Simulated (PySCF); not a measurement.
# CCSD(T)/def2-TZVP run of C2H4 (SMILES C=C)

Aim: the vertical singlet–triplet gap of C2H4 at CCSD(T)/def2-TZVP, from 2 runs. Input form: a Python script.

Program for the calculation: PySCF 2.14.0.

1 further run of the same task is left out (set aside as unsound or not needed).

**Experimental background.**

Ethylene is a planar molecule of D₂h symmetry, its two CH₂ groups joined by a σ and a π bond, and the spin–spin couplings map this framework. They were measured by ¹³C NMR on gaseous, doubly enriched ¹³C₂H₄ at room temperature and extrapolated to zero density. The one-bond couplings are ¹J(C,C) = 67.92 ± 0.02 Hz and ¹J(C,H) = 156.03 ± 0.02 Hz, and ²J(C,H) is −2.55 Hz [1]. Between protons the coupling is 2.53 Hz within a CH₂ group, 11.81 Hz cis and 19.18 Hz trans across the double bond, each ± 0.02 Hz [1]. The absolute shieldings of the isolated molecule, referenced to external liquid TMS, are 64.367 ± 0.003 ppm for ¹³C and 25.462 ± 0.002 ppm for ¹H [1].

The molecular symmetry divides the vibrations into infrared-active and infrared-inactive sets. Gas-phase fundamentals quoted from earlier work include the active modes ν₇ (CH₂ wag) at 949.3, ν₁₂ (CH₂ scissoring) at 1443.5, ν₁₁ (CH stretch) at 2988.7 and ν₉ (CH stretch) at 3105.5 cm⁻¹, and the inactive ν₈ at 943 and ν₃ (scissoring) at 1342 cm⁻¹ [4]. Anharmonicity is decisive for the CH stretches, whose harmonic wavenumbers lie higher by roughly 150 cm⁻¹.

Condensed surroundings move these bands unevenly. For ethylene held in a type I clathrate hydrate at 6 K, tentative assignments put ν₇ at 949.54, a component of ν₁₂ at 1434.79, ν₁₁ at 2974.33 and ν₉ at 3090.16 cm⁻¹ [4]. The wag is thus almost unmoved, while the CH stretches fall by 14–15 cm⁻¹. Bands tentatively given to ν₈ (937.25), ν₄ (1023.79), ν₆ (1222.66) and ν₃ (1338.13 cm⁻¹) also appear there [4], presumably because the water cage lowers the symmetry. Ethylene formed by adding hydrogen atoms to C₂H₂ ice at 10 K shows ν₇ at 956 and ν₁₂ at 1437 cm⁻¹ in reflection–absorption spectra [3]; the wag is here about 7 cm⁻¹ above its gas value.

Ethylene gas flowing in argon over activated carbon gave bands at 950, 1420, 2970 and 3129 cm⁻¹ [5]. The first agrees with ν₇. The others lie 19–24 cm⁻¹ from the nearest infrared-active gas-phase fundamentals listed here, possibly because they mark maxima of rotational envelopes, and are doubtful as band origins.

The π electrons give rise to the first strong absorption in the vacuum ultraviolet. At 1 mbar, ethylene gas shows a doublet with peaks at 172.8 and 174.1 nm [6], or 7.1–7.2 eV. The peaks stand on a continuum, and added argon shifts them to the red [6]. They fall where the π→3s Rydberg transition is known to begin, overlapping the broad π→π* band, so neither is a vertical π→π* energy.

Although it has no dipole moment, the neutral molecule binds a positron: resonant annihilation in low-pressure gas gives a binding energy of 20 ± 10 meV, the wide error bar reflecting additional uncertainties in the measurement [2].

Sources

[1] "Gas-Phase Studies of NMR Shielding and Indirect Spin–Spin Coupling in 13C-Enriched Ethane and Ethylene" (2024, doi:10.3390/molecules29184460)
[2] "Effect of chlorination on positron binding to hydrocarbons: experiment and theory" (2021, arXiv:2104.05338)
[3] "Formation of complex molecules in translucent clouds: Acetaldehyde, vinyl alcohol, ketene, and ethanol via nonenergetic processing of C2H2 ice" (2020, arXiv:2002.06971)
[4] "Infrared spectroscopy of clathrate hydrates for planetary science: the ethylene case" (2021, arXiv:2104.07107)
[5] "Ethylene Elimination Using Activated Carbons Obtained from Baru (Dipteryx alata vog.) Waste and Impregnated with Copper Oxide" (2024, doi:10.3390/molecules29122717)
[6] "Absorption spectroscopy of xenon and ethylene-noble gas mixtures at high pressure: Towards Bose-Einstein condensation of vacuum ultraviolet photons" (2016, arXiv:1608.00502)

The runs below aren't set against these values.

## Step 1: The structure to begin with

C2H4 has 6 atoms, charge 0, and is taken as a singlet. SMILES: `C=C`. The coordinates come from a GFN2-xTB relaxation.

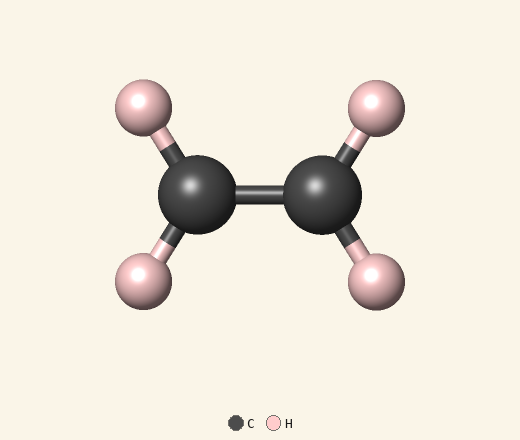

The structure, seen from a chosen angle (carbon dark grey, hydrogen pink).

## Step 2: A single-point energy at CCSD(T)/def2-TZVP

Input file geometry.xyz:

```xyz
6
C2H4
C     -0.086880    -0.636790    -0.142220
C      0.086650     0.636720     0.142160
H      0.031180    -1.409010     0.600400
H     -0.356240    -0.969850    -1.131230
H     -0.029250     1.409080    -0.600620
H      0.354540     0.969850     1.131520
```

Input file input.py:

```python
from pyscf import gto, cc

molecule = gto.Mole()
molecule.atom = 'geometry.xyz'
molecule.basis = 'def2-tzvp'
molecule.charge = 0
molecule.verbose = 4
molecule.max_memory = 1860
molecule.build()

hf = molecule.RHF()
hf.conv_tol = 1e-10
hf.kernel()
if not hf.converged:
    hf = hf.newton().run(hf.mo_coeff, hf.mo_occ)

mycc = cc.CCSD(hf, frozen=2)
mycc.kernel()
e_t = mycc.ccsd_t()
energy = mycc.e_tot + e_t
print(f'total energy: {energy:.8f} hartree')
```

Started as:

```sh
$ OMP_NUM_THREADS=1 python input.py
```

The log of the run:

```text
PySCF version 2.14.0

[... 58 lines left out ...]
converged SCF energy = -78.065460287521
[... 12 lines left out ...]
Init t2, MP2 energy = -78.3883964416092  E_corr(MP2) -0.322936154088268
[... 11 lines left out ...]
CCSD converged
[... 2 lines left out ...]
total energy: -78.42876054 hartree
```

It took 12 s on 1 thread of Arm Neoverse V2, shared host; peak memory 0.4 GiB.

## Step 3: The triplet

Input file mol.xyz:

```xyz
6
C2H4
C     -0.086880    -0.636790    -0.142220
C      0.086650     0.636720     0.142160
H      0.031180    -1.409010     0.600400
H     -0.356240    -0.969850    -1.131230
H     -0.029250     1.409080    -0.600620
H      0.354540     0.969850     1.131520
```

Input file job.py:

```python
from pyscf import gto, scf, cc

mol = gto.M(
    atom='mol.xyz',
    basis='def2-tzvp',
    spin=2,
    max_memory=1860,
    charge=0,
    verbose=4,
)

myscf = scf.UHF(mol)
myscf.conv_tol = 1e-10
myscf.kernel()
if not myscf.converged:
    myscf = myscf.newton().run(myscf.mo_coeff, myscf.mo_occ)

mycc = cc.CCSD(myscf, frozen=2)
mycc.kernel()
e_t = mycc.ccsd_t()
e_tot = mycc.e_tot + e_t
print('E = %.10f Eh' % e_tot)
```

Started as:

```sh
$ OMP_NUM_THREADS=1 python job.py
```

The log of the run:

```text
PySCF version 2.14.0

[... 41 lines left out ...]
WARN: HOMO 0.0429381907695721 >= LUMO -0.293142170497696
[... 46 lines left out ...]
converged SCF energy = -77.9356941620337  <S^2> = 2.0198045  2S+1 = 3.0131741
[... 12 lines left out ...]
Init t2, MP2 energy = -0.276778640685078
[... 15 lines left out ...]
UCCSD converged
[... 2 lines left out ...]
E = -78.2553074851 Eh
```

Run time: 63 s. Hardware: 1 thread of Arm Neoverse V2, shared host; peak memory 2.3 GiB.

## Step 4: Results

At CCSD(T)/def2-TZVP, 2 core orbitals frozen:

```
                                                           quantity         value
                                              singlet: total energy  -78.42876 Eh
                      singlet: dipole moment (Hartree–Fock density)        0.00 D
                       singlet: HOMO energy (Hartree–Fock orbitals)     -10.36 eV
                       singlet: LUMO energy (Hartree–Fock orbitals)       3.96 eV
                     singlet: HOMO–LUMO gap (Hartree–Fock orbitals)      14.32 eV
               singlet: correlation energy (2 core orbitals frozen)    -363.3 mEh
                                            singlet: (T) correction    -14.06 mEh
                                             singlet: T1 diagnostic         0.011
                                              triplet: total energy  -78.25531 Eh
                      triplet: dipole moment (Hartree–Fock density)        0.00 D
triplet: HOMO energy (Hartree–Fock orbitals) (highest over α and β)      -6.55 eV
 triplet: LUMO energy (Hartree–Fock orbitals) (lowest over α and β)       0.95 eV
               triplet: correlation energy (2 core orbitals frozen)    -319.6 mEh
                                            triplet: (T) correction     -9.00 mEh
                         triplet: ⟨S²⟩ of the reference determinant         2.020
                                             triplet: T1 diagnostic         0.009
                   vertical energy of the triplet above the singlet      4.720 eV
```

**Reading.** At this shape the triplet lies 4.72 eV (455 kJ/mol) above the singlet. Mulliken charges (singlet) of the mean-field density run from -0.25 on C1 to +0.12 on H3. The triples (singlet) make up 3.9 % of the correlation energy. The triples (triplet) make up 2.8 % of the correlation energy.
